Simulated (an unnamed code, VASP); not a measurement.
# Te2Pd (Merenskyite): VASP beside the unnamed code

Wanted: the spread between two codes on one cell, functional and k mesh.

Program: the unnamed code. Level of theory: plane waves, with VASP 6.6.1 beside it; zone-centre phonons at LDA and zone-centre phonons at PBEsol with D3(BJ). Results are calculated unless marked as measured.

The database entry behind the starting cell has ideal inner coordinates that were not refined, so it need not match the best structure at ambient conditions.

### 1. The starting structure

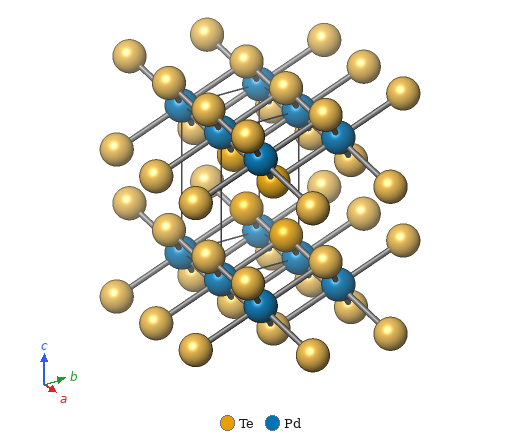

The starting structure, seen slightly off an axis (tellurium orange, palladium blue). 2×1×1 cells are drawn. Some periodic images of atoms are drawn too.

### 2. The unnamed code: zone-centre phonons, LDA

The unnamed code runs on its default PAW (the set named soft_2) files.

Second derivatives magnify differences that forces hide, and they need a tight electronic threshold.

Input file input.yaml:

```yaml
crystal:
  lattice:
    - [4.0365, 0.0, 0.0]
    - [-2.01825, 3.4957115424, 0.0]
    - [0.0, 0.0, 5.1262]
  atoms:
    - { symbol: Te, position: [0.6666666667, 0.3333333333, 0.7374261972] }
    - { symbol: Te, position: [0.3333333333, 0.6666666667, 0.2625738028] }
    - { symbol: Pd, position: [0.0, 0.0, 0.0] }
hamiltonian:
  xc: lda
  pseudopotentials: { kind: paw }
kpoints:
  mp_grid: { grid: [10, 10, 8] }
scf:
  occupations: { method: methfessel_paxton, width: 0.15 }
phonons:
  method: dfpt
  qpoints: [[0, 0, 0]]
```

On the command line:

```
$ dft run input.yaml --threads 4 --pin off --max-ram 9216MiB --backend cpu --events-out ev --progress --plain --runs-dir out
```

Numbers of over 12 decimals in the logs are rounded to 6 here.

Log:

```text
Engine: dft, aarch64-unknown-linux-gnu
Pseudopotentials: kind: paw
Pseudopotential: Te, paw, valence charge 16, recommended cutoff 420 eV (normal), Te.paw
Pseudopotential: Pd, paw, valence charge 18, recommended cutoff 420 eV (normal), Pd.paw
Functional definition: SPW92
  exchange = slater_x
  correlation = pw_c
Crystal: 3 atoms, lattice volume = 72.333 Å³
Basis set: ecut = 420 eV, 1409 PW (Γ), exchange–correlation on 54×54×72 points (8 copies of the dense FFT grid, shifted against one another)
Bands: 30, of which v1, the nominal top of the filled ones, is band 25 counted from 1 (24 counted from 0)
Symmetry: 12 space group operations
k-points: 227 of 800 (irreducible under 2 space group operations, time reversal used)
Non-local potential: Te, projectors of the file, l = 0: 2, l = 1: 2, l = 2: 2, l = 3: 2
Non-local potential: Pd, projectors of the file, l = 0: 2, l = 1: 2, l = 2: 2, l = 3: 1
PAW form: soft (Blöchl's): semilocal exchange-correlation on the pseudo side does not see the compensation charge
PAW frozen core: Te, regenerated for the run's functional, and the local potential with it (the file was generated under x = pbe(κ = 0.804, μ = 0.219515), c = pbe(β = 0.066725))
PAW frozen core: Pd, regenerated for the run's functional, and the local potential with it (the file was generated under x = pbe(κ = 0.804, μ = 0.219515), c = pbe(β = 0.066725))
PAW one-centre angular grid: Te, 590 points (default); XC on 64 Gauss nodes
PAW one-centre angular grid: Pd, 590 points (default); XC on 64 Gauss nodes
Initial density: superposition of atomic densities (neutral atoms: chi_scale 0, normalization atom), corrected by the library's trained network
Initial wavefunctions: pseudopotential atomic-orbital guess
Functional: x = slater, c = lda
SCF iter   1: F=—  HF=-20500.114132 eV  |F-HF|=—  |Δ(HF+E_count)|=         —  Δρ=9.24e-3  dr2=6.72e-2  ethr=1.77e-3  ⟨swp⟩=5.9  Hψ=28882  notcnv=0
preconditioner: auto → LDOS  [metal: Δε(μ)=0.012 eV  Ē_g=8.839 eV  σ=0.150 eV  W_gap=0.07  n_scr=22 (ndim 8)  ℏωp=20.5 eV  f_vac=0.012  D(μ)=1.54/eV (n_scr^D=8)  β→1.0]
SCF iter   2: F=—  HF=-20500.106262 eV  |F-HF|=—  |Δ(HF+E_count)|=   7.87e-3  S|Δr|=    0.00e0  Δρ=4.66e-3  dr2=1.33e-2  ethr=1.34e-4  ⟨swp⟩=3.0  Hψ=14724  notcnv=0
preconditioner: auto → Kerker (q_TF=auto, 2.565 Å⁻¹)  [metal: Δε(μ)=0.019 eV  Ē_g=8.876 eV  σ=0.150 eV  W_gap=0.11  n_scr=22 (ndim 8)  ℏωp=20.5 eV  f_vac=0.009  D(μ)=1.55/eV (n_scr^D=8)  β→0.5]
SCF iter   3: F=—  HF=-20500.102118 eV  |F-HF|=—  |Δ(HF+E_count)|=   4.14e-3  S|Δr|=    0.00e0  Δρ=9.64e-4  dr2=9.38e-4  ethr=2.66e-5  ⟨swp⟩=3.0  Hψ=13065  notcnv=0
SCF iter   4: F=—  HF=-20500.101876 eV  |F-HF|=—  |Δ(HF+E_count)|=   2.42e-4  S|Δr|=    0.00e0  Δρ=1.78e-4  dr2=6.16e-5  ethr=1.88e-6  ⟨swp⟩=2.0  Hψ=8671  notcnv=0
SCF iter   5: F=—  HF=-20500.101859 eV  |F-HF|=—  |Δ(HF+E_count)|=   1.70e-5  S|Δr|=    0.00e0  Δρ=4.94e-5  dr2=3.66e-6  ethr=1.23e-7  ⟨swp⟩=2.0  Hψ=9236  notcnv=0
SCF iter   6: F=—  HF=-20500.101853 eV  |F-HF|=—  |Δ(HF+E_count)|=   5.96e-6  S|Δr|=    0.00e0  Δρ=2.01e-5  dr2=6.79e-7  ethr=7.31e-9  ⟨swp⟩=3.0  Hψ=12889  notcnv=0
SCF iter   7: F=—  HF=-20500.101853 eV  |F-HF|=—  |Δ(HF+E_count)|=   1.68e-7  S|Δr|=    0.00e0  Δρ=6.78e-6  dr2=6.82e-8  ethr=1.36e-9  ⟨swp⟩=2.4  Hψ=8586  notcnv=0
SCF iter   8: F=—  HF=-20500.101853 eV  |F-HF|=—  |Δ(HF+E_count)|=   1.65e-8  S|Δr|=    0.00e0  Δρ=1.77e-6  dr2=3.82e-9  ethr=1.36e-10  ⟨swp⟩=2.0  Hψ=8838  notcnv=0
SCF iter   9: F=—  HF=-20500.101853 eV  |F-HF|=—  |Δ(HF+E_count)|=  4.66e-10  S|Δr|=    0.00e0  Δρ=7.01e-7  dr2=5.07e-10  ethr=7.64e-12  ⟨swp⟩=2.8  Hψ=12180  notcnv=0
SCF iter  10: F=—  HF=-20500.101853 eV  |F-HF|=—  |Δ(HF+E_count)|=  8.73e-11  S|Δr|=    0.00e0  Δρ=1.95e-7  dr2=3.69e-11  ethr=1.01e-12  ⟨swp⟩=2.2  Hψ=11322  notcnv=0
SCF iter  11: F=-20500.101853 eV  HF=-20500.101853 eV  |F-HF|=3.64e-12  |Δ(HF+E_count)|=  3.64e-12  S|Δr|=    0.00e0  Δρ=5.31e-8  dr2=1.96e-12  ethr=1.00e-12  ⟨swp⟩=7.7  Hψ=30569  notcnv=0
SCF 1 converged in 11 iterations: F = -20500.101853 eV  dr2 = 1.96e-12
  greatest PAW one-centre occupation: 0.999 electrons in one spin orbital (limit 2), on the Te atom at site 1 (counted from 0), in its partial waves of l = 2
DFPT response loops at Γ: preconditioner auto → Kerker (q_TF=auto, 2.565 Å⁻¹) (partly filled bands, converged f_vac=0.008); β = 1.00, the filter's whole step (`scf.mixing.beta` (0.50) is not read by the response loops under this deck's `scf.mixing.preconditioner`; to damp them name `kerker` or `kerker_dos`, under which they read `scf.mixing.beta`, and type it under 1.00, their step now; both keys bind the ground state too); Broyden in place of MSR1
SCF converged after 11 iterations
Stability not checked: this state was not tested for a lower state beside it, because cold or Methfessel-Paxton smearing, or corrected tetrahedra, fill the levels in a way that the test cannot read (fill_not_monotonic; see scf.lower_state_search)
Free energy (F): -20500.101853 eV
Harris-Foulkes:  -20500.101853 eV  (|F-HF|=3.64e-12)
Internal energy: -20500.100691 eV  (E = F + TS)
E sigma→0 (E₀):  -20500.101562 eV
Entropy (-TS):   -0.001162 eV (-0.387 meV/atom)
Fermi energy:    12.710766 eV
--- Per-component energies (eV) ---
  E_band       = -690.652284
  E_kinetic    = 879.051318
  E_local      = -4749.083583  (includes V_loc(G=0)·N_el)
  E_nonlocal   = -387.141089
  E_hartree    = 2543.479397
  E_xc         = -416.880535
  E_vxc        = -423.024909  (∫ρ·V_xc dr)
  E_paw        = -12643.101969  (= ΣΔE_a)
  E_vpaw       = -1097.412606  (= ΣTr[D̂ρ^β])
  E_aug_tail   = -0.000202  (compensation charges beyond the density's cutoff)
  E_ewald      = -5728.462084
  E_core_change = 2.038056  (= ΣΔE_core)
  E_smearing   = -0.001162  (= −TS)
  E_closure    = 0.000000  (closes the sum)
  Σ components = -20500.101853   (vs F -20500.101853, Δ=0.00e0)
--- Band table (eV; the first three rows and the last of 227) ---
  k-point 0: bands = [... 21 lower, 10.3853, 12.6548, 12.6548, 13.4520, 13.4520, 14.6291, 15.7428, 17.8334, ... 1 higher]
  k-point 1: bands = [... 21 lower, 10.4035, 12.4584, 12.4584, 13.6920, 13.6920, 14.2194, 15.8854, 18.1076, ... 1 higher]
  k-point 2: bands = [... 21 lower, 10.4670, 12.1502, 12.1502, 13.3251, 14.1207, 14.1207, 16.3163, 18.5937, ... 1 higher]
  k-point 226: bands = [... 21 lower, 9.5926, 9.9727, 10.5854, 11.4006, 13.1486, 13.7191, 17.2719, 18.3047, ... 1 higher]
--- Phonons (Γ-DFPT): 4 representative perturbations + reference, on 227 of 800 k-points (Σ response iterations 12) ---
  k mesh reduced under 2 symmetry operations, with k and −k counted as one. Each operation leaves every solved perturbation unchanged. A smaller set is not used because it would not reduce the number of displacements times k-points to solve
  ASR residual: 1.190e-4 → 0.000e0 eV/Å²; symmetrization residual: 4.187e-5 eV/Å²
  ASR residual per site (eV/Å²): 1.17e-4 1.17e-4 1.19e-4
  Γ frequencies (cm⁻¹): 0.00 0.00 0.00 70.74 70.74 131.55 172.92 183.98 183.98
  non-analytic LO–TO correction: not included (Born effective charges unavailable; polar crystals: no LO–TO splitting at Γ)
--- Phonons (arbitrary-q DFPT): 1 explicit q-point ---
  q = [0, 0, 0] (of the zone-centre solve; hermiticity 8.94e-6, symmetrization 1.29e-6): -0.00 -0.00 0.00 70.74 70.74 131.55 172.92 183.98 183.98
  sum rule: each row above includes the acoustic sum rule's correction from the zone centre's row sums; it moved no ω² by more than (0.55 cm⁻¹)²
```

Wall time 50 s (4 threads of Arm Neoverse V2, shared host); peak memory 1.7 GiB; 3.1 min of CPU time.

[end of part 1 of 3]

[Lines on the potential files, build, host, timing and source positions are cut from VASP's logs without a mark.]

[Logs are printed without paths, hosts, clocks, repeated set-up lines and the standing remarks that a program may print on its own settings, such as how far it seeks lower states.]

[Hosts, paths, dates, database ids (printed as entryN), source tags and the programs' standing remarks are cut or masked in the printed files.]
